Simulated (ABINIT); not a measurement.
# CaH2O2 (C2): G0W0 with ABINIT, start to end, part 3 of 3

Wanted: ground state, empty states, screening and self-energy for CaH2O2 (C2).

ABINIT 10.8.3; LDA and many-body steps on it, plane waves. Known limits of the many-body steps: not at the basis limit; coarse k mesh.

So far. Step 3 (Bands along the symmetry lines): The gap is 3.933 eV, as in the run before at this level. Step 4 (Empty states on the mesh, 4×4×2 mesh, 53 bands): On this mesh the gap is 3.933 eV.

### Step 5. Screening, 4×4×2 mesh, 49 bands, screening to 106.1 eV

The RPA dielectric matrix is built and inverted for each q.

This step: RPA screening on LDA, plane waves, norm-conserving pseudopotentials.

run.abi

```
acell 3*1.0 Angstrom
rprim 
  3.158491000000 -1.795717000000 -0.000000000000
  3.158491000000 1.795717000000 -0.000000000000
  -0.632559000000 -0.000000000000 4.971124000000
ntypat 3
znucl 20 1 8
natom 5
typat 1 2 2 3 3
xred 
  0.945035000000 0.054965000000 0.000000000000
  0.146910000000 0.430865000000 0.583473000000
  0.569135000000 0.853090000000 0.416527000000
  0.254064000000 0.361237000000 0.769702000000
  0.638763000000 0.745936000000 0.230298000000
pp_dirpath "pseudos"
pseudos "Ca.upf, H.upf, O.upf"
ecut 36
ngkpt 4 4 2
nshiftk 1
shiftk 0 0 0
kptopt 1
chksymbreak 0
istwfk *1
occopt 1
irdwfk 1
optdriver 3
nband 49
ecuteps 3.9
inclvkb 2
awtr 1
symchi 1
indata_prefix "in"
outdata_prefix "out"
tmpdata_prefix "tmp"
```

Launch:

```bash
> OMP_NUM_THREADS=1 mpirun -n 4 abinit run.abi > log
```

Numbers of over 12 decimals in the logs are rounded to 6 here.

The log of the run:

```text
.Version 10.8.3 of ABINIT. v10.8.2 released Aug 2026.

 Symmetries : space group C2 (#  5); Bravais mC (1-face-center monocl.)
[... echo of the input left out ...]
== DATASET  1 ==================================================================
-   mpi_nproc: 4, omp_nthreads: 1 (-1 if OMP is not activated)

--- !DatasetInfo
iteration_state: {dtset: 1, }
dimensions: {natom: 5, nkpt: 14, mband: 49, nsppol: 1, nspinor: 1, nspden: 1, mpw: 3966, }
cutoff_energies: {ecut:  36.0, pawecutdg:  -1.0, }
electrons: {nelect:   2.40000000E+01, charge:   0.00000000E+00, occopt:   1.00000000E+00, tsmear:   1.00000000E-02, }

 SCREENING: Calculation of the susceptibility and dielectric matrices

 Based on a program developped by R.W. Godby, V. Olevano, G. Onida, and L. Reining.
 Incorporated in ABINIT by V. Olevano, G.-M. Rignanese, and M. Torrent.
.Using double precision arithmetic ; gwpc =  8

[... cell and pseudopotentials left out ...]
--------------------------------------------------------------------------------

 ==== K-mesh for the wavefunctions ====
 Number of points in the irreducible wedge :    14
[... list of points left out ...]
 Together with  2 symmetry operations and time-reversal symmetry
 yields    32 points in the full Brillouin Zone.

 ==== Q-mesh for the screening function ====
 Number of points in the irreducible wedge :    14
[... list of points left out ...]
 Together with  2 symmetry operations and time-reversal symmetry
 yields    32 points in the full Brillouin Zone.

 setmesh: FFT mesh size selected  =    25x   25x   36
          total number of points  =        22500

 vcoul_init : cutoff-mode = AUXILIARY_FUNCTION
 q-points for optical limit:   1
     1)      0.000010    0.000020    0.000030

- screening: taking advantage of time-reversal symmetry
- Maximum band index for partially occupied states nbvw = 12
- Remaining bands to be divided among processors   nbcw = 37
- Number of bands treated by each node ~9

 Number of electrons calculated from density =   24.0000; Expected =   24.0000
 average of density, n =  0.063069
 r_s =    1.5585
 omega_plasma =   24.2249 [eV]

 calculating chi0 at frequencies [eV] :
  1    0.000000E+00    0.000000E+00
  2    0.000000E+00    2.422489E+01

--------------------------------------------------------------------------------
  q-point number  1        q = ( 0.000000, 0.000000, 0.000000) [r.l.u.]
--------------------------------------------------------------------------------
[... chi0 elements left out ...]
 For q-point:  0.000010 0.000020 0.000030
  dielectric constant =   2.6006
  dielectric constant without local fields =   2.8492

  Average fulfillment of the sum rule on Im[epsilon] for q-point    1 :     44.47  [%]
[... wings left out ...]
  q-point number  2        q = ( 0.250000, 0.000000, 0.000000) [r.l.u.]
--------------------------------------------------------------------------------
[... chi0 elements left out ...]
  Average fulfillment of the sum rule on Im[epsilon] for q-point    2 :     56.95  [%]

 [... 12 further q-points ...]
```

The job ended after 19 s (4 MPI ranks of Arm Neoverse V1, shared host; peak memory 0.82 GiB).

Numbers from this step:

```yaml
eps_infinity_with_local_fields_on_this_mesh_along_the_program_s_q_direction: 2.601
the_same_without_local_fields: 2.849
plasma_frequency: 24.22 eV
plane_waves_in_the_screening_matrix: 123
```

Local fields lower ε∞ by 9 %. On a Γ-centred mesh this coarse the value itself is usually too large, while a short band sum pulls it down.

### Step 6. Self-energy, 4×4×2 mesh, 49 bands, screening to 106.1 eV

The self-energy is evaluated for the states that the input lists, and the levels follow from it, in one-shot runs by the linearised quasiparticle equation.

This step: G0W0 on LDA, plane waves, norm-conserving pseudopotentials.

Edit run.abi of step 5 so:

```diff
@@ -26,8 +26,17 @@
 irdwfk 1
-optdriver 3
+optdriver 4
 nband 49
+gwcalctyp 0
+ecutsigx 36
+symsigma 1
+nkptgw 2
+kptgw 
+  0.0000000000 0.0000000000 0.5000000000
+  0.0000000000 0.0000000000 0.0000000000
+bdgw 
+  11 14
+  11 14
 ecuteps 3.9
-inclvkb 2
-awtr 1
-symchi 1
+irdscr 1
+ppmodel 1
 indata_prefix "in"
```

The log of the run:

```text
.Version 10.8.3 of ABINIT. v10.8.2 released Aug 2026.

 Symmetries : space group C2 (#  5); Bravais mC (1-face-center monocl.)
[... echo of the input left out ...]
== DATASET  1 ==================================================================
-   mpi_nproc: 4, omp_nthreads: 1 (-1 if OMP is not activated)

--- !DatasetInfo
iteration_state: {dtset: 1, }
dimensions: {natom: 5, nkpt: 14, mband: 49, nsppol: 1, nspinor: 1, nspden: 1, mpw: 3966, }
cutoff_energies: {ecut:  36.0, pawecutdg:  -1.0, }
electrons: {nelect:   2.40000000E+01, charge:   0.00000000E+00, occopt:   1.00000000E+00, tsmear:   1.00000000E-02, }

 SIGMA: Calculation of the GW corrections

 Based on a program developped by R.W. Godby, V. Olevano, G. Onida, and L. Reining.
 Incorporated in ABINIT by V. Olevano, G.-M. Rignanese, and M. Torrent.
.Using double precision arithmetic ; gwpc =  8

[... cell and pseudopotentials left out ...]
--------------------------------------------------------------------------------

 ==== K-mesh for the wavefunctions ====
 Number of points in the irreducible wedge :    14
[... list of points left out ...]
 Together with  2 symmetry operations and time-reversal symmetry
 yields    32 points in the full Brillouin Zone.

 ==== Q-mesh for screening function ====
 Number of points in the irreducible wedge :    14
[... list of points left out ...]
 Together with  2 symmetry operations and time-reversal symmetry
 yields    32 points in the full Brillouin Zone.

 vcoul_init : cutoff-mode = AUXILIARY_FUNCTION
 q-points for optical limit:   1
     1)      0.000010    0.000020    0.000030
 setmesh: FFT mesh size selected  =    40x   40x   54
          total number of points  =        86400

 Number of electrons calculated from density =   24.0000; Expected =   24.0000
 average of density, n =  0.063069
 r_s =    1.5585
 omega_plasma =   24.2249 [eV]

 === KS Band Gaps ===
  >>>> For spin  1
   Minimum direct gap =   3.9871 [eV], located at k-point      :   0.0000  0.0000  0.0000
   Fundamental gap    =   3.9330 [eV], Top of valence bands at :   0.0000  0.0000  0.5000
                                       Bottom of conduction at :   0.0000  0.0000  0.0000
 SIGMA fundamental parameters:
 PLASMON POLE MODEL  1
 number of plane-waves for SigmaX                 3933
 number of plane-waves for SigmaC and W            123
 number of plane-waves for wavefunctions          3933
 number of bands                                    49
 number of independent spin polarizations            1
 number of spinorial components                      1
 number of k-points in IBZ                          14
 number of q-points in IBZ                          14
 number of symmetry operations                       2
 number of k-points in BZ                           32
 number of q-points in BZ                           32
 number of frequencies for dSigma/dE                 9
 frequency step for dSigma/dE [eV]                0.25
 number of omega for Sigma on real axis              0
 max omega for Sigma on real axis  [eV]           0.00
 zcut for avoiding poles [eV]                     0.10

 EPSILON^-1 parameters (SCR file):
 dimension of the eps^-1 matrix on file            123
 dimension of the eps^-1 matrix used               123
 number of plane-waves for wavefunctions          3933
 number of bands                                    49
 number of q-points in IBZ                          14
 number of frequencies                               2
 number of real frequencies                          1
 number of imag frequencies                          1

 matrix elements of self-energy operator (all in [eV])

 Perturbative Calculation

--- !SelfEnergy_ee
iteration_state: {dtset: 1, }
kpoint     : [   0.000,    0.000,    0.500, ]
spin       : 1
KS_gap     :    5.447
QP_gap     :    8.268
Delta_QP_KS:    2.822
data: !SigmaeeData |
     Band     E0 <VxcDFT>   SigX SigC(E0)      Z dSigC/dE  Sig(E)    E-E0       E
       11   0.087 -18.686 -24.575   4.483   0.796  -0.256 -19.805  -1.119  -1.032
       12   0.431 -19.181 -25.136   4.586   0.796  -0.256 -20.271  -1.090  -0.658
       13   5.878 -11.059  -6.217  -2.814   0.854  -0.171  -9.327   1.732   7.610
       14   7.469 -12.071  -5.541  -3.384   0.858  -0.166  -9.372   2.698  10.167

--- !SelfEnergy_ee
iteration_state: {dtset: 1, }
kpoint     : [   0.000,    0.000,    0.000, ]
spin       : 1
KS_gap     :    3.987
QP_gap     :    6.573
Delta_QP_KS:    2.585
data: !SigmaeeData |
     Band     E0 <VxcDFT>   SigX SigC(E0)      Z dSigC/dE  Sig(E)    E-E0       E
       11   0.355 -19.064 -24.992   4.556   0.796  -0.256 -20.157  -1.093  -0.738
       12   0.377 -19.154 -24.955   4.486   0.797  -0.255 -20.202  -1.048  -0.670
       13   4.364 -10.110  -5.481  -2.846   0.862  -0.159  -8.572   1.538   5.902
       14   7.913 -14.283  -7.085  -3.468   0.849  -0.177 -11.115   3.168  11.081

== END DATASET(S) ==============================================================
================================================================================

 -outvars: echo values of variables after computation  --------
           etotal      0.0000000000E+00
            nband          49
             nkpt          14
          spgroup           5
 [... the other variables as echoed above ...]

 Calculation completed.
```

The job ended after 4.5 s (4 MPI ranks; peak memory 0.59 GiB; 18 s of CPU time).

Numbers from this step:

| Property | Result |
| --- | --- |
| G0W0 gap on the points computed | 6.560 eV |
| starting gap on the mesh | 3.933 eV |
| k of the valence top | 0, 0, 0.5 |
| k of the conduction bottom | 0, 0, 0 |
| Z at the valence top | 0.796 |
| Z at the conduction bottom | 0.862 |
| least direct G0W0 gap on the computed points | 6.572 eV |

The gap on the mesh goes from 3.93 eV to 6.56 eV, a correction of +2.63 eV.

Limits: finite bands, cutoff and mesh; coarse k mesh. v1 is the top filled band, c1 the lowest empty one. The levels before and after the correction (eV, zero at the valence-band top of each column):

```
           conduction bottom  valence top
Kohn-Sham               3.93         0.00
     G0W0               6.56         0.00
```

```
                  level  energy (eV)
Kohn-Sham  (0 0 0.5) v2       -0.344
Kohn-Sham  (0 0 0.5) v1        0.000
Kohn-Sham  (0 0 0.5) c1        5.447
Kohn-Sham  (0 0 0.5) c2        7.037
Kohn-Sham          Γ v2       -0.076
Kohn-Sham          Γ v1       -0.054
Kohn-Sham          Γ c1        3.933
Kohn-Sham          Γ c2        7.482
     G0W0  (0 0 0.5) v2       -0.374
     G0W0  (0 0 0.5) v1        0.000
     G0W0  (0 0 0.5) c1        8.268
     G0W0  (0 0 0.5) c2       10.825
     G0W0          Γ v2       -0.080
     G0W0          Γ v1       -0.012
     G0W0          Γ c1        6.560
     G0W0          Γ c2       11.739
```

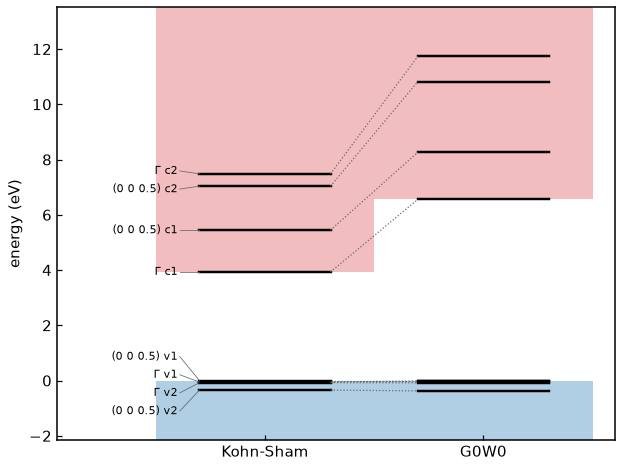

Levels before and after the correction. Shaded: valence and conduction bands.

### Step 7. Where the time went

Times are wall times on 4 MPI ranks of Arm Neoverse V1, shared host, good to a factor of about two.

```
                          step   time  share  memory (GiB)
                  ground state   38 s   33 %          0.35
bands along the symmetry lines   34 s   29 %          0.34
      empty states on the mesh   19 s   17 %          0.31
                     screening   19 s   17 %          0.82
                   self-energy  4.5 s    4 %          0.59
```

### Step 8. Outcome

| Quantity | Value |
| --- | --- |
| LDA gap | 3.93 eV, indirect |
| G0W0 gap on the mesh | 6.56 eV |
| GW settings | 4×4×2 mesh, 49 bands, screening to 106.1 eV, Godby-Needs plasmon pole |
| known limits | not at the basis limit; coarse k mesh |

What this shows: G0W0 moves the gap on the mesh from 3.93 eV to 6.56 eV (+2.63 eV), with Z of 0.80 and 0.86 at the edges. Local fields lower the RPA ε∞ on this mesh from 2.85 to 2.60; a Γ-centred mesh this coarse tends to raise both, most where the direct gap is narrow, while a short band sum lowers them. Only 2 of the mesh's irreducible points were corrected, so a valley elsewhere could overtake. Bands and cutoff are finite, so the gap is not at the basis limit. The miss can reach some tenths of an eV and take either sign; the mesh is an error of its own. In the G0W0 run levels were corrected at 2 k points alone, so a gap called «on the mesh» is the least over those, and an edge elsewhere would be missed. The 4×4×2 mesh is coarse for this cell, which bears on the long-range parts of exchange and screening.

[Paths, hosts, dates, memory and timing lines, banners, echoed tables and standing remarks are left out of the program output.]

[Logs are printed without paths, hosts, clocks, repeated set-up lines and the standing remarks that a program may print on its own settings, such as how far it seeks lower states.]

[Runs of the session that timed out or met a known fault of the program may be left out.]

[Hosts, paths, dates, database ids (printed as entryN), source tags and the programs' standing remarks are cut or masked in the printed files.]

[G0W0 gaps are taken among the corrected bands and points alone; a level outside them can change the order at an edge.]

[Where the unnamed code stands beside ABINIT at settings called matched, ABINIT's density can come from a denser mesh and the files from another edition; pairs whose starting gaps differed by over 0.03 eV were left out, so agreement reads better than it is.]
